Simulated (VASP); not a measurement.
C: geometry relaxation (part 1 of 2)

C (P6₃/mmc, 4 atoms in the cell), computed with Kohn-Sham DFT of a periodic cell, LDA, VASP PAW LDA potentials, recommended, no spin polarisation (VASP 6.6.1).

The structure derives from an entry of the Crystallography Open Database.

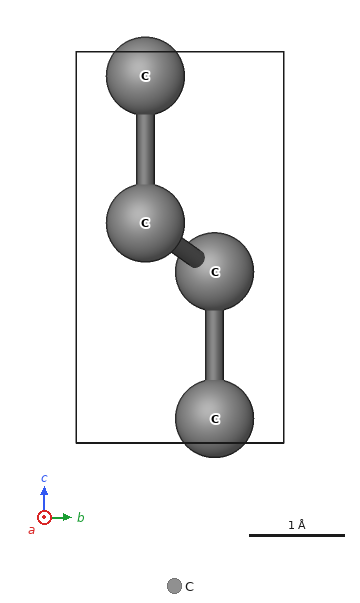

Fig. 1: The structure as given in the input (ball-and-stick view of the cell of the calculation, along the a axis).

## INCAR
```
SYSTEM = C
PREC = Accurate ; ENCUT = 600
EDIFF = 1E-6 ; ISMEAR = 0
SIGMA = 0.1 ; LREAL = .FALSE.
LASPH = .TRUE. ; NELM = 60
ALGO = Fast ; ISIF = 3
LWAVE = .FALSE. ; LCHARG = .FALSE.
GGA = CA ; IBRION = 2
NSW = 100 ; EDIFFG = -0.05
```

## KPOINTS
```
regular mesh
0
G
  9 9 6
  0 0 0
```

## POSCAR
```
C
1.0
    2.5221000000      0.0000000000      0.0000000000
   -1.2610500000      2.1842026709      0.0000000000
    0.0000000000      0.0000000000      4.1186000000
C
4
Direct
    0.3333333333      0.6666666667      0.0625000000
    0.6666666667      0.3333333333      0.5625000000
    0.3333333333      0.6666666667      0.4375000000
    0.6666666667      0.3333333333      0.9375000000
```

Run on 1 thread of Intel Xeon (Sapphire Rapids), 64 GiB of memory available, shared host.

Command:
```bash
cat potpaw_LDA.64/C/POTCAR > POTCAR
mpirun -np 1 vasp_std > vasp.out
```

## OSZICAR
```
N       E                     dE             d eps       ncg     rms          rms(c)
DAV:   1     0.310289142346E+02    0.31029E+02   -0.95349E+03  1152   0.146E+03
DAV:   2    -0.393972349923E+02   -0.70426E+02   -0.64940E+02  1652   0.228E+02
DAV:   3    -0.419474166771E+02   -0.25502E+01   -0.25340E+01  1504   0.408E+01
DAV:   4    -0.419754220675E+02   -0.28005E-01   -0.27942E-01  1428   0.459E+00
DAV:   5    -0.419760244147E+02   -0.60235E-03   -0.60215E-03  1516   0.577E-01    0.800E+00
RMM:   6    -0.407764408637E+02    0.11996E+01   -0.77018E-01  1152   0.697E+00    0.464E+00
RMM:   7    -0.403574792363E+02    0.41896E+00   -0.12467E+00  1152   0.918E+00    0.956E-01
RMM:   8    -0.403633324148E+02   -0.58532E-02   -0.73723E-02  1152   0.284E+00    0.266E-01
RMM:   9    -0.403630715159E+02    0.26090E-03   -0.20920E-02  1158   0.132E+00    0.924E-02
RMM:  10    -0.403631539415E+02   -0.82426E-04   -0.28822E-03  1158   0.516E-01    0.326E-02
RMM:  11    -0.403631904253E+02   -0.36484E-04   -0.73611E-04  1174   0.231E-01    0.448E-03
RMM:  12    -0.403632012733E+02   -0.10848E-04   -0.10732E-04  1169   0.960E-02    0.410E-03
RMM:  13    -0.403632036675E+02   -0.23942E-05   -0.24454E-05  1085   0.387E-02    0.848E-04
RMM:  14    -0.403632041297E+02   -0.46223E-06   -0.45998E-06   895   0.167E-02
   1 F= -.40363204E+02 E0= -.40363204E+02  d E =-.403632E+02
       N       E                     dE             d eps       ncg     rms          rms(c)
DAV:   1    -0.404391608794E+02   -0.75957E-01   -0.63250E+00  1356   0.254E+01    0.187E+00
RMM:   2    -0.403698893184E+02    0.69272E-01   -0.15881E-01  1152   0.390E+00    0.107E+00
RMM:   3    -0.403377112086E+02    0.32178E-01   -0.72457E-02  1152   0.236E+00    0.801E-02
RMM:   4    -0.403381625996E+02   -0.45139E-03   -0.47131E-03  1152   0.758E-01    0.539E-02
RMM:   5    -0.403381334056E+02    0.29194E-04   -0.47011E-04  1162   0.227E-01    0.694E-03
RMM:   6    -0.403381406072E+02   -0.72017E-05   -0.81385E-05  1153   0.877E-02    0.228E-03
RMM:   7    -0.403381420225E+02   -0.14152E-05   -0.14125E-05  1105   0.340E-02    0.871E-04
RMM:   8    -0.403381423227E+02   -0.30022E-06   -0.30486E-06   862   0.143E-02
   2 F= -.40338142E+02 E0= -.40338142E+02  d E =0.250618E-01
       N       E                     dE             d eps       ncg     rms          rms(c)
DAV:   1    -0.404380526049E+02   -0.99911E-01   -0.18986E+00  1244   0.136E+01    0.102E+00
RMM:   2    -0.404164437963E+02    0.21609E-01   -0.45009E-02  1152   0.211E+00    0.590E-01
RMM:   3    -0.404064211600E+02    0.10023E-01   -0.22926E-02  1152   0.131E+00    0.443E-02
RMM:   4    -0.404065552826E+02   -0.13412E-03   -0.14550E-03  1152   0.418E-01    0.303E-02
RMM:   5    -0.404065447782E+02    0.10504E-04   -0.15559E-04  1161   0.130E-01    0.405E-03
RMM:   6    -0.404065472114E+02   -0.24332E-05   -0.27367E-05  1130   0.510E-02    0.143E-03
RMM:   7    -0.404065477133E+02   -0.50186E-06   -0.48138E-06   971   0.201E-02
   3 F= -.40406548E+02 E0= -.40406548E+02  d E =-.433436E-01
```

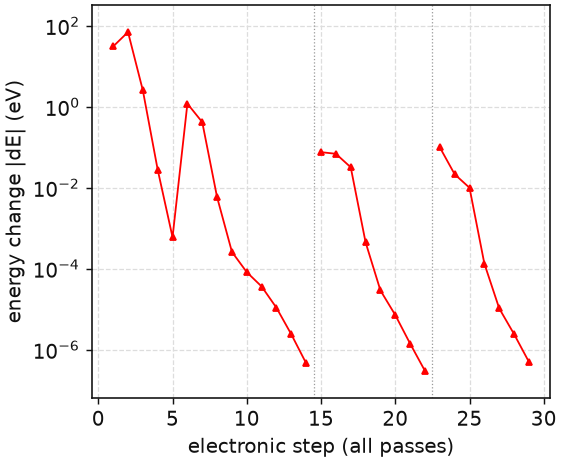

Fig. 2: Convergence of the self-consistent field: energy change |dE| against the electronic step. Each stretch between dotted lines is the SCF of one geometry step of a relaxation. The 3 ionic steps take 7 to 14 electronic steps each. The density is held fixed in the first few steps, and dE rises again when its update begins.

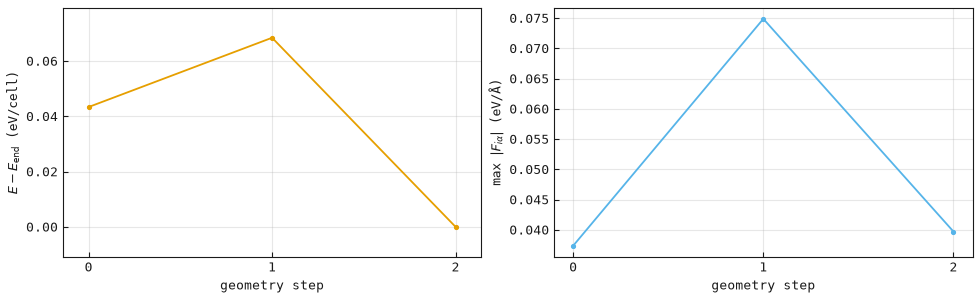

Fig. 3: Progress of the relaxation, step by step (steps are counted from 0).

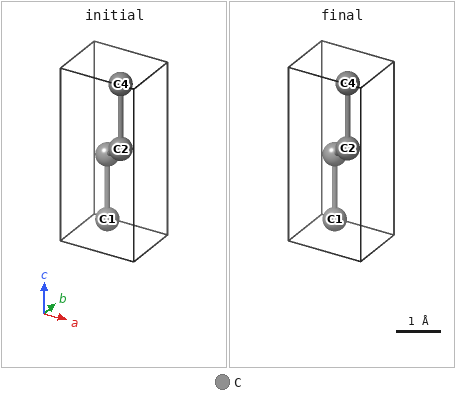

Fig. 4: Before (left) and after (right) the relaxation, at one scale (ball-and-stick view of the cell of the calculation, seen slightly off an axis). No atom moves by more than 0.005 Å relative to the cell. The drawn cell changes as follows: a = b 2.522 → 2.485 Å (−1.5 %), c 4.119 → 4.137 Å (+0.5 %); the volume changes by −2.5 %. Among the contacts that change: C1–C4 1.544 → 1.526 Å, C1–C3 1.544 → 1.550 Å. The space group stays P6_3/mmc (No. 194). Over 2 geometry steps the energy falls by 43.3 meV per cell of the calculation. Largest force component: 0.037 eV/Å at the start, 0.04 eV/Å at the end. (Atoms are counted from 1 in the order of the input.)

## Parts of OUTCAR
```
SYSTEM = C
   PREC = Accurate
   ENCUT = 600
   EDIFF = 1E-6
   ISMEAR = 0
   LREAL = .FALSE.
   LASPH = .TRUE.
   NELM = 60
   ISIF = 3
   GGA = CA
   IBRION = 2
   NSW = 100
   EDIFFG = -0.05

 ion  position               nearest neighbor table
   1  0.333  0.667  0.062-   4 1.54   4 1.54   4 1.54   3 1.54
   2  0.667  0.333  0.562-   3 1.54   3 1.54   3 1.54   4 1.54
   3  0.333  0.667  0.438-   2 1.54   2 1.54   2 1.54   1 1.54
   4  0.667  0.333  0.938-   1 1.54   1 1.54   1 1.54   2 1.54

  LATTYP: Found a hexagonal cell.
 ALAT       =     2.5221000000
 C/A-ratio  =     1.6330042425

  Lattice vectors:

 A1 = (   2.5221000000,   0.0000000000,   0.0000000000)
 A2 = (  -1.2610500000,   2.1842026709,   0.0000000000)
 A3 = (   0.0000000000,   0.0000000000,   4.1186000000)

Analysis of symmetry for initial positions (statically):
=====================================================================
 Subroutine PRICEL returns:
 Original cell was already a primitive cell.

 Routine SETGRP: Setting up the symmetry group for a
 hexagonal supercell.

 Subroutine GETGRP returns: Found 24 space group operations
 (whereof 12 operations were pure point group operations)
 out of a pool of 24 trial point group operations.

The static configuration has the point symmetry D_3d.
 The point group associated with its full space group is D_6h.

Analysis of symmetry for dynamics (positions and initial velocities):
=====================================================================
 Subroutine PRICEL returns:
 Original cell was already a primitive cell.

 Routine SETGRP: Setting up the symmetry group for a
 hexagonal supercell.

 Subroutine GETGRP returns: Found 24 space group operations
 (whereof 12 operations were pure point group operations)
 out of a pool of 24 trial point group operations.

The dynamic configuration has the point symmetry D_3d.
 The point group associated with its full space group is D_6h.

 Subroutine INISYM returns: Found 24 space group operations
 (whereof 12 operations are pure point group operations),
 and found     1 'primitive' translations

----------------------------------------------------------------------------------------

                                     Primitive cell

  volume of cell :      22.6885

  direct lattice vectors                    reciprocal lattice vectors
     2.522100000  0.000000000  0.000000000     0.396494984  0.228916486  0.000000000
    -1.261050000  2.184202671  0.000000000     0.000000000  0.457832972  0.000000000
     0.000000000  0.000000000  4.118600000     0.000000000  0.000000000  0.242800952

  length of vectors
     2.522100000  2.522100000  4.118600000     0.457832972  0.457832972  0.242800952

  position of ions in fractional coordinates (direct lattice)
     0.333333333  0.666666667  0.062500000
     0.666666667  0.333333333  0.562500000
     0.333333333  0.666666667  0.437500000
     0.666666667  0.333333333  0.937500000

  ion indices of the primitive-cell ions
   primitive index   ion index
                 1           1
                 2           2
                 3           3
                 4           4

----------------------------------------------------------------------------------------

 KPOINTS: regular mesh

Automatic generation of k-mesh.
 Grid dimensions read from file:
 generate k-points for:    9    9    6

 Generating k-lattice:

  Cartesian coordinates                     Fractional coordinates (reciprocal lattice)
     0.044054998  0.025435165  0.000000000     0.111111111 -0.000000000  0.000000000
     0.000000000  0.050870330  0.000000000     0.000000000  0.111111111  0.000000000
     0.000000000  0.000000000  0.040466825     0.000000000  0.000000000  0.166666667

  Length of vectors
     0.050870330  0.050870330  0.040466825

  Shift w.r.t. Gamma in fractional coordinates (k-lattice)
     0.000000000  0.000000000  0.000000000

 Subroutine IBZKPT returns following result:
 ===========================================

 Found     48 irreducible k-points:

 Following reciprocal coordinates:
            Coordinates               Weight
  0.000000  0.000000  0.000000      1.000000
  0.111111 -0.000000  0.000000      6.000000
  0.222222  0.000000  0.000000      6.000000
  0.333333  0.000000  0.000000      6.000000
  0.444444  0.000000  0.000000      6.000000
  0.111111  0.111111  0.000000      6.000000
  0.222222  0.111111  0.000000     12.000000
  0.333333  0.111111  0.000000     12.000000
  0.444444  0.111111  0.000000      6.000000
  0.222222  0.222222  0.000000      6.000000
  0.333333  0.222222  0.000000     12.000000
  0.333333  0.333333  0.000000      2.000000
  0.000000  0.000000  0.166667      2.000000
  0.111111 -0.000000  0.166667     12.000000
  0.222222  0.000000  0.166667     12.000000
  0.333333  0.000000  0.166667     12.000000
  0.444444  0.000000  0.166667     12.000000
  0.111111  0.111111  0.166667     12.000000
  0.222222  0.111111  0.166667     24.000000
  0.333333  0.111111  0.166667     24.000000
  0.444444  0.111111  0.166667     12.000000
  0.222222  0.222222  0.166667     12.000000
  0.333333  0.222222  0.166667     24.000000
  0.333333  0.333333  0.166667      4.000000
 [... further k-points ...]
   k-points           NKPTS =     48   k-points in BZ     NKDIM =     48   number of bands    NBANDS=     12
   number of dos      NEDOS =    301   number of ions     NIONS =      4
   total plane-waves  NPLWV =  14400
   dimension x,y,z NGX =    20 NGY =   20 NGZ =   36
   dimension x,y,z NGXF=    40 NGYF=   40 NGZF=   72
   ions per type =               4
   NGX,Y,Z   is equivalent  to a cutoff of  13.18, 13.18, 14.53 a.u.
   NGXF,Y,Z  is equivalent  to a cutoff of  26.37, 26.37, 29.06 a.u.
 SYSTEM =  C
   PREC   = accura    normal or accurate (medium, high low for compatibility)
   ISTART =      0    job   : 0-new  1-cont  2-samecut
   ICHARG =      2    charge: 1-file 2-atom 10-const
   ISPIN  =      1    spin polarized calculation?
   LNONCOLLINEAR =      F non collinear calculations
   LSORBIT =      F    spin-orbit coupling
   LASPH  =      T    aspherical Exc in radial PAW
   ENCUT  =  600.0 eV  44.10 Ry    6.64 a.u.   5.04  5.04  8.23*2*pi/ulx,y,z
   NELM   =     60;   NELMIN=  2; NELMDL= -5     # of ELM steps
   EDIFF  = 0.1E-05   stopping-criterion for ELM
   LREAL  =      F    real-space projection
   EDIFFG = -.5E-01   stopping-criterion for IOM
   NSW    =    100    number of steps for IOM
   IBRION =      2    ionic relax: 0-MD 1-quasi-New 2-CG
   NFREE  =      1    steps in history (QN), initial steepest desc. (CG)
   ISIF   =      3    stress and relaxation
   ISYM   =      2    0-nonsym 1-usesym 2-fastsym
   POTIM  = 0.5000    time-step for ionic-motion
   TEBEG  =    0.0;   TEEND  =   0.0 temperature during run
   PSTRESS=    0.0 pullay stress
   NELECT =      16.0000    total number of electrons
   NUPDOWN=      -1.0000    fix difference up-down
   EMIN   =  10.00;   EMAX   =-10.00  energy-range for DOS
   EFERMI =   0.00;   METHOD = LEGACY
   ISMEAR =     0;   SIGMA  =   0.10  broadening in eV -4-tet -1-fermi 0-gaus
   EFERMI_NEDOS =   21; number of points for ismear=-14 and -15
   IALGO  =     68    algorithm
   IMIX   =      4    mixing-type and parameters
     AMIX     =   0.40;   BMIX     =  1.00
     AMIX_MAG =   1.60;   BMIX_MAG =  1.00
  volume/ion in A,a.u.               =       5.67        38.28
  Fermi-wavevector in a.u.,A,eV,Ry     =   1.457180  2.753671 28.890252  2.123374
  Thomas-Fermi vector in A             =   2.574012
   LORBIT       =      0    0 simple, 1 ext, 2 COOP (PROOUT), +10 PAW based schemes
   GGA     = CA    functional components
   LHFCALC =     F    Hartree Fock is set to
   AEXX    =    0.0000 exact exchange contribution
   IVDW    =     0    specifies the selected vdW correction
   LEPSILON=     F    determine dielectric tensor
   LRPA    =     F    only Hartree local field effects (RPA)
 conjugate gradient relaxation of ions
 non-spin polarized calculation
 RMM-DIIS sequential band-by-band and
 Gauss-broadening in eV      SIGMA  =   0.10
  energy-cutoff  :      600.00
  volume of cell :       22.69
 maximum number of plane-waves:       774
   NGX = 11   NGY = 11   NGZ = 17
```

The LDA cell relaxation behind this (4 atoms in its input) took 20 s of wall time on one MPI rank of Intel Xeon Platinum 8488C (Sapphire Rapids). The machine was shared with other jobs.
